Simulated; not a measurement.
# Structure: In₂Se₃ monolayer

In₂Se₃ monolayer; a = 3.939 Å in the plane. Cell and atoms were relaxed with PBEsol.

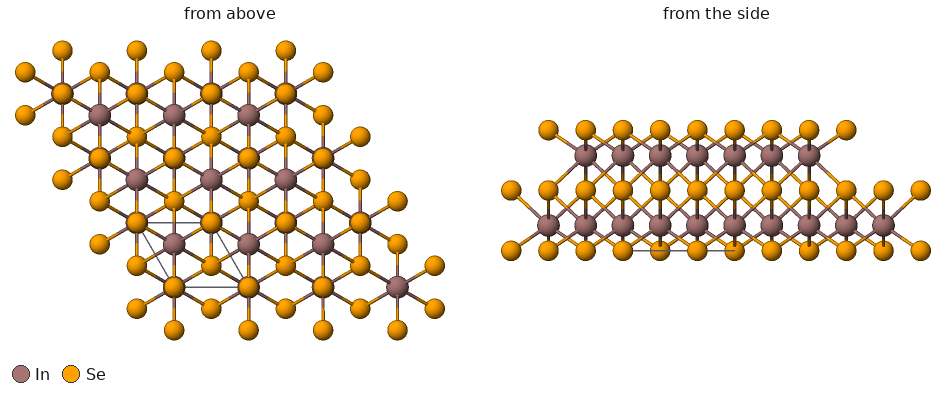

From bottom to top the planes hold Se, In, Se, In, Se, and the layer measures 6.38 Å from the lowest to the highest nuclei. Around each In lie six Se, at the corners of a distorted octahedron, 2.64–2.93 Å away. Seen from above, the upper and lower neighbours of In show at different places, turned by about 60°, which tells the octahedron from a prism.

The run (cell relaxation, PBEsol, In2Se3, 5 atoms, k-mesh 10×10×1, cutoff 420 eV) took 8.4 s on 1 × NVIDIA GB200 (shared by up to 2 runs) with 32 threads of Arm Neoverse V2, shared host.
